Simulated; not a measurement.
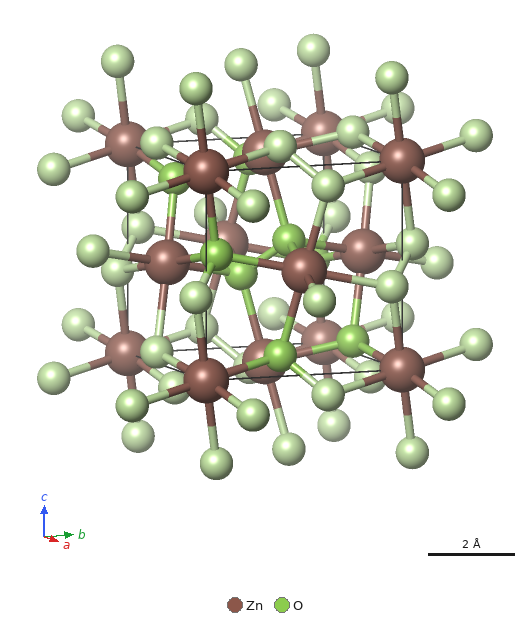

**Figure 1.** The structure as given in the input (ball-and-stick view of the cell of the calculation, seen slightly off an axis; neighbours outside the cell are drawn fainter).

Single-point calculation of ZnO$_{2}$

System: ZnO$_{2}$ (P1, 12 atoms in the cell).
Method: DFT PBE, scalar-relativistic, plane waves, PAW, PAW set soft_1, no spin polarisation.

The structure derives from a Materials Project entry. Figures and captions count atoms from 1; the log counts them from 0 in places.

Input file:
```yaml
crystal:
  lattice:
    - [4.9482654071, 0.0, 0.0]
    - [0.0, 4.9482654071, 0.0]
    - [0.0, 0.0, 4.9482654071]
  atoms:
    - { symbol: Zn, position: [0.0, 0.5, 0.5] }
    - { symbol: Zn, position: [0.5, 0.5, 0.0] }
    - { symbol: Zn, position: [0.5, 0.0, 0.5] }
    - { symbol: Zn, position: [0.0, 0.0, 0.0] }
    - { symbol: O, position: [0.3798771994, 0.0871213371, 0.8798771994] }
    - { symbol: O, position: [0.0871213371, 0.9128786629, 0.4128786629] }
    - { symbol: O, position: [0.9128786629, 0.4128786629, 0.0871213371] }
    - { symbol: O, position: [0.5871213371, 0.5871213371, 0.5871213371] }
    - { symbol: O, position: [0.4128786629, 0.4128786629, 0.4128786629] }
    - { symbol: O, position: [0.0871213371, 0.5871213371, 0.9128786629] }
    - { symbol: O, position: [0.9128786629, 0.0871213371, 0.5871213371] }
    - { symbol: O, position: [0.5871213371, 0.9128786629, 0.0871213371] }
basis:
  ecutwfc: 420
kpoints:
  mp_grid: { grid: [6, 6, 6] }
hamiltonian:
  xc: pbe
  pseudopotentials: { kind: paw, paw: { folder: soft_1 } }
scf:
  occupations: { method: gaussian, width: 0.05 }
output:
  forces: true
  stress: true
  eigenvalues: true
  write_density: true
  write_potential: true
  elf: true
  volumetric_format: npy
```

Command:
```bash
dft run input.yaml --threads 4 --pin off --max-ram 8192MiB --backend cpu --events-out ev --progress --plain --runs-dir out
```

The program's output:
```
Engine: dft, aarch64-unknown-linux-gnu
Pseudopotentials: kind: paw
Pseudopotential: Zn, paw, valence charge 12, recommended cutoff 420 eV (normal), [file]
Pseudopotential: O, paw, valence charge 6, recommended cutoff 420 eV (normal), [file]
Functional definition: PBE
  parameter kappa = 0.804
  parameter beta = 0.06672455060314922
  exchange = pbe_x(kappa = kappa, mu = beta*pi^2/3)
  correlation = pbe_c(beta = beta)
Crystal: 12 atoms, lattice volume = 121.160 Å³
Basis set: ecut = 420 eV, 2373 PW (Γ), exchange–correlation on 72×72×72 points (8 copies of the dense FFT grid, shifted against one another)
Bands: 60, of which v1, the nominal top of the filled ones, is band 48 counted from 1 (47 counted from 0)
Symmetry: 1 space group operations
Space group: P1 (ITA 1), of the structure as read, at distance tolerance 4.9e-5 Å
k-points: 112 of 216 (time reversal used)
Non-local potential: Zn, projectors of the file, l = 0: 2, l = 1: 2, l = 2: 3, l = 3: 1
Non-local potential: O, projectors of the file, l = 0: 2, l = 1: 2, l = 2: 1
PAW form: soft (Blöchl's): semilocal exchange-correlation on the pseudo side does not see the compensation charge
PAW one-centre angular grid: Zn, 590 points (default); XC on 64 Gauss nodes
PAW one-centre angular grid: O, 110 points (default); XC on 64 Gauss nodes
Initial density: superposition of atomic densities (chi_scale 0.1, normalization cell, long waves kept (reshape's long-wave potential 0.02 eV rms))
Initial wavefunctions: pseudopotential atomic-orbital guess
Functional: x = pbe(κ = 0.804, μ = 0.2195149727645171), c = pbe(β = 0.06672455060314922)
SCF iter   1: F=—  HF=-17811.621791 eV  |F-HF|=—  |Δ(HF+E_count)|=         —  Δρ=1.73e-1  dr2=2.04e1  ethr=3.10e-3  ⟨swp⟩=6.1  Hψ=25657  notcnv=0  defer=66
preconditioner: auto → Resta (q_TF=auto, 2.624 Å⁻¹)  ε∞=6.1  [insulator: Δε(μ)=1.638 eV  Ē_g=14.589 eV  σ=0.050 eV  W_gap=1.00  n_scr=32 (ndim 8)  ℏωp=33.1 eV  f_vac=0.000  D(μ)=0.00/eV (n_scr^D=0)  ε∞_Penn≈6.1]
SCF iter   2: F=—  HF=-17805.406220 eV  |F-HF|=—  |Δ(HF+E_count)|=    6.22e0  Δρ=6.14e-2  dr2=2.58e0  ethr=3.10e-3  ⟨swp⟩=3.0  Hψ=13686  notcnv=0  defer=552
SCF iter   3: F=—  HF=-17804.213943 eV  |F-HF|=—  |Δ(HF+E_count)|=    1.19e0  Δρ=2.88e-2  dr2=7.04e-1  ethr=2.69e-3  ⟨swp⟩=2.0  Hψ=12338  notcnv=0  defer=592
SCF iter   4: F=—  HF=-17804.059370 eV  |F-HF|=—  |Δ(HF+E_count)|=   1.55e-1  Δρ=1.20e-2  dr2=6.71e-2  ethr=7.34e-4  ⟨swp⟩=2.9  Hψ=11728  notcnv=0  defer=598
SCF iter   5: F=—  HF=-17804.104938 eV  |F-HF|=—  |Δ(HF+E_count)|=   4.56e-2  Δρ=2.59e-3  dr2=5.92e-3  ethr=6.99e-5  ⟨swp⟩=2.0  Hψ=12403  notcnv=0  defer=630
SCF iter   6: F=—  HF=-17804.104487 eV  |F-HF|=—  |Δ(HF+E_count)|=   4.51e-4  Δρ=1.05e-3  dr2=7.96e-4  ethr=6.17e-6  ⟨swp⟩=2.0  Hψ=10534  notcnv=0  defer=630
SCF iter   7: F=—  HF=-17804.104622 eV  |F-HF|=—  |Δ(HF+E_count)|=   1.35e-4  Δρ=5.65e-4  dr2=2.37e-4  ethr=8.30e-7  ⟨swp⟩=2.0  Hψ=10477  notcnv=0  defer=630
SCF iter   8: F=—  HF=-17804.104707 eV  |F-HF|=—  |Δ(HF+E_count)|=   8.45e-5  Δρ=1.48e-4  dr2=1.95e-5  ethr=2.47e-7  ⟨swp⟩=2.0  Hψ=10557  notcnv=0  defer=630
SCF iter   9: F=—  HF=-17804.104618 eV  |F-HF|=—  |Δ(HF+E_count)|=   8.82e-5  Δρ=2.36e-5  dr2=6.24e-7  ethr=2.04e-8  ⟨swp⟩=2.0  Hψ=11076  notcnv=0  defer=630
SCF iter  10: F=-17804.104619 eV  HF=-17804.104619 eV  |F-HF|=5.32e-8  |Δ(HF+E_count)|=   8.85e-7  Δρ=9.29e-6  dr2=6.72e-8  ethr=1.04e-10  ⟨swp⟩=16.5  Hψ=53648  notcnv=0
SCF 1 converged in 10 iterations: F = -17804.104619 eV  dr2 = 6.72e-8
  greatest PAW one-centre occupation: 0.994 electrons in one spin orbital (limit 2), on the Zn atom at site 0 (counted from 0), in its partial waves of l = 2
```

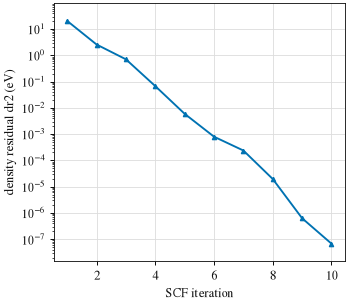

**Figure 2.** Convergence of the self-consistent field: density residual dr2 against the SCF iteration. The residual falls at every step.

```
SCF converged after 10 iterations
Free energy (F): -17804.104619 eV
Harris-Foulkes:  -17804.104619 eV  (|F-HF|=5.32e-8)
Internal energy: -17804.104619 eV  (E = F + TS)
E sigma→0 (E₀):  -17804.104619 eV
Fermi energy:    8.567074 eV
--- Per-component energies (eV) ---
  E_band       = 109.028845
  E_kinetic    = 1913.846695
  E_local      = -9582.510938  (includes V_loc(G=0)·N_el)
  E_nonlocal   = 3728.099280
  E_hartree    = 3505.534926
  E_xc         = -876.108256
  E_vxc        = -921.422519  (∫ρ·V_xc dr)
  E_paw        = -8900.082693  (= ΣΔE_a)
  E_vpaw       = -2040.055926  (= ΣTr[D̂ρ^β])
  E_aug_tail   = 0.004758  (compensation charges beyond the density's cutoff)
  E_ewald      = -7592.888391
  E_smearing   = -0.000000  (= −TS)
  E_closure    = -0.000000  (closes the sum)
  Σ components = -17804.104619   (vs F -17804.104619, Δ=0.00e0)
--- Forces (eV/Å), atoms counted from 1 ---
  atom   1  Zn     0.00761463     0.00910620     0.01515972
  atom   2  Zn    -0.05920016    -0.02304449    -0.04442867
  atom   3  Zn     0.09036271    -0.08995821    -0.37710469
  atom   4  Zn    -0.38083360    -0.10174113     0.10219203
  atom   5  O      1.94834253    -0.59852109     1.95867103
  atom   6  O     -0.20891447    -0.03701582    -0.17847220
  atom   7  O     -0.14841304     0.02406484    -0.01573718
  atom   8  O     -0.00521711    -0.06632968    -0.10891984
  atom   9  O      0.02649603     0.07571850    -0.11671772
  atom  10  O     -0.06061750    -0.04530284     0.04501641
  atom  11  O     -0.08314222     0.02267274    -0.14347920
  atom  12  O     -1.12648102     0.83034246    -1.13618536
  max |Σ_I F_I| component: 8.53e-6 eV/Å
--- Stress (GPa, compression-positive) ---
       -0.622085       1.247446      -2.240030
        1.247445      -0.275052       1.333190
       -2.240030       1.333191      -0.675849
  P = ⅓ Tr σ = -0.5243 GPa (-5.243 kbar)
--- Band table (eV; the first three rows and the last of 112) ---
  k-point 0: bands = ["-13.9055", "-13.3257", "-13.2958", "-12.0322", "-8.5394", "-7.7103", "-7.6773", "-7.4056", "0.6812", "0.7085", "0.7202", "1.2300", "1.8014", "1.8728", "1.9343", "2.1009", "2.1657", "2.2514", "2.2864", "2.3214", "2.7156", "2.7586", "2.8555", "2.8631", "2.8874", "2.9222", "2.9261", "3.0086", "3.0228", "3.0450", "3.0523", "3.0654", "3.0715", "3.1010", "3.3363", "3.4572", "3.6070", "3.6872", "3.8996", "4.0305", "4.8874", "4.9510", "5.0042", "7.6043", "7.8056", "7.9171", "8.1261", "8.1385", "9.2724", "10.9654", "11.4340", "11.4842", "11.6330", "14.7306", "15.0039", "15.2193", "17.9896", "18.1037", "18.2201", "19.2884"]
  k-point 1: bands = ["-13.8641", "-13.3419", "-13.3025", "-12.0369", "-8.5489", "-7.7164", "-7.6766", "-7.4413", "0.6656", "0.6855", "0.7191", "1.1121", "1.6566", "1.7526", "1.9202", "2.0369", "2.1767", "2.2560", "2.3137", "2.3708", "2.4670", "2.6474", "2.7702", "2.8314", "2.8810", "2.9257", "2.9914", "3.0076", "3.0509", "3.0611", "3.0745", "3.1045", "3.1634", "3.2007", "3.4342", "3.5817", "3.7343", "3.8686", "4.0074", "4.1587", "4.8878", "5.1963", "5.2570", "7.5162", "7.7002", "7.8412", "7.8802", "8.1016", "9.2084", "10.7070", "11.3972", "11.5879", "12.0032", "14.6200", "14.9213", "15.1051", "17.9947", "18.1005", "18.2029", "18.5392"]
  k-point 2: bands = ["-13.7570", "-13.4200", "-13.2950", "-12.0459", "-8.5675", "-7.7282", "-7.6641", "-7.5234", "0.5563", "0.6001", "0.7139", "0.9535", "1.5251", "1.7126", "1.7620", "1.9876", "2.1225", "2.2565", "2.3072", "2.3861", "2.4463", "2.6077", "2.6699", "2.7080", "2.8766", "2.9263", "2.9501", "2.9990", "3.0438", "3.0636", "3.1199", "3.2074", "3.2558", "3.3835", "3.4866", "3.7143", "3.7744", "3.8739", "4.3860", "4.7195", "5.0183", "5.8409", "5.9168", "7.0450", "7.2689", "7.3847", "7.7895", "8.0344", "9.1195", "10.6080", "11.2445", "11.5182", "12.7512", "14.1755", "14.7568", "14.9447", "17.8102", "18.0693", "18.1947", "18.3353"]
  k-point 111: bands = ["-13.4524", "-13.4148", "-13.4029", "-12.0096", "-8.7295", "-7.8565", "-7.8194", "-7.8085", "0.6418", "0.6733", "0.7187", "0.7931", "1.4376", "1.4900", "1.4978", "1.5377", "1.5507", "1.5808", "1.7161", "2.1216", "2.8842", "2.8906", "2.9225", "2.9517", "2.9739", "2.9820", "2.9838", "2.9918", "3.0123", "3.0571", "3.0710", "3.0866", "4.0215", "4.0226", "4.0809", "4.1030", "5.4397", "5.5600", "5.5759", "5.6121", "5.8295", "5.9345", "6.0907", "6.1266", "6.1842", "6.2134", "6.2703", "6.2783", "9.5236", "11.6712", "11.7212", "11.7562", "14.2331", "14.5189", "14.5722", "14.8858", "15.1357", "15.1616", "15.4580", "15.5795"]
```

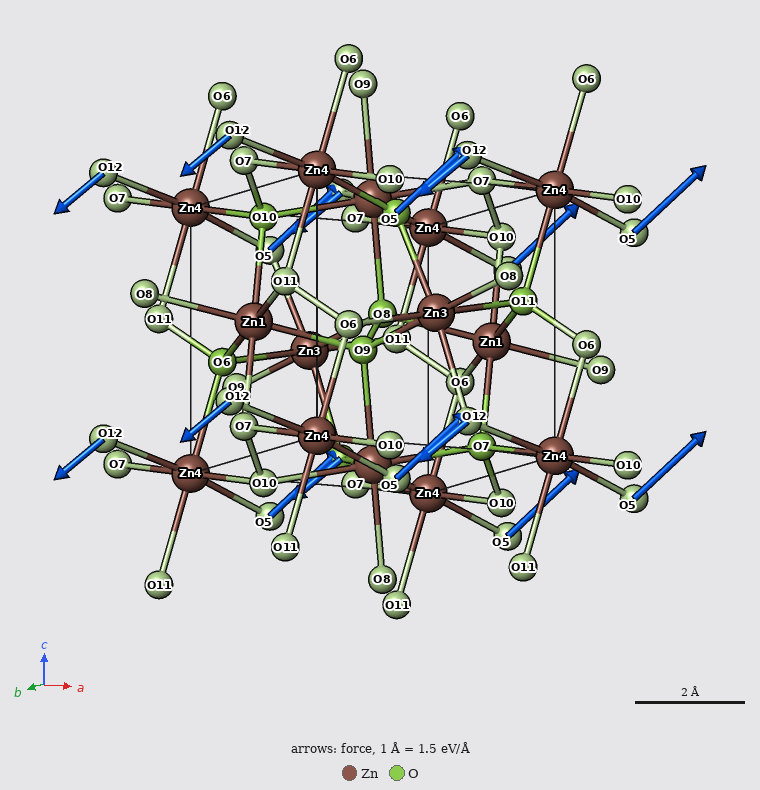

**Figure 3.** Forces on the atoms as blue arrows (ball-and-stick view of the cell of the calculation, seen at an oblique angle; neighbours outside the cell are drawn fainter; atoms are numbered from 1 in the order of the input); the smallest are left out. The largest act on O5 (2.83 eV/Å); O12 (1.80 eV/Å). The geometry is not a stationary point of this energy.

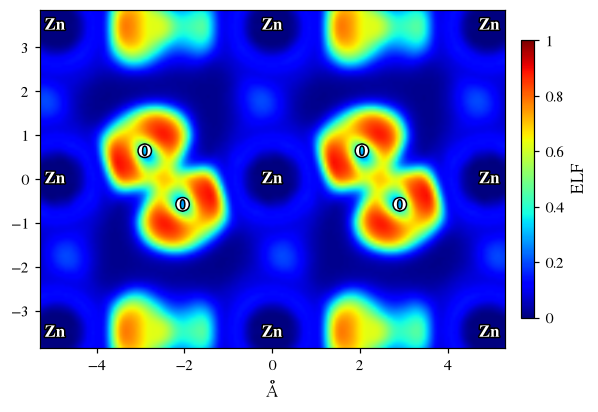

**Figure 4.** ELF on the (101) plane of the conventional cell. Atoms in the plane: Zn and O. O–O (1.49 Å): the ELF peaks at about 0.70 between the atoms. Zn–O (2.13 Å): the ELF is about 0.20 at the midpoint. The fields are those of the smooth PAW valence density.

Results in brief:

```tsv
quantity	value
outcome	converged
space group (tolerance 0.01 Å)	P1 (1)
electrons treated	96
free energy	−17804.1046 eV
Fermi energy	8.567 eV
gap on the k-point mesh	0.86 eV
pressure	−0.52 GPa
largest force (length of the vector)	2.827 eV/Å
hardware	4 threads of Arm Neoverse N1, 98 GiB of memory available, shared host
wall time	66 s (CPU time 4.3 min)
peak memory	0.83 GiB
```
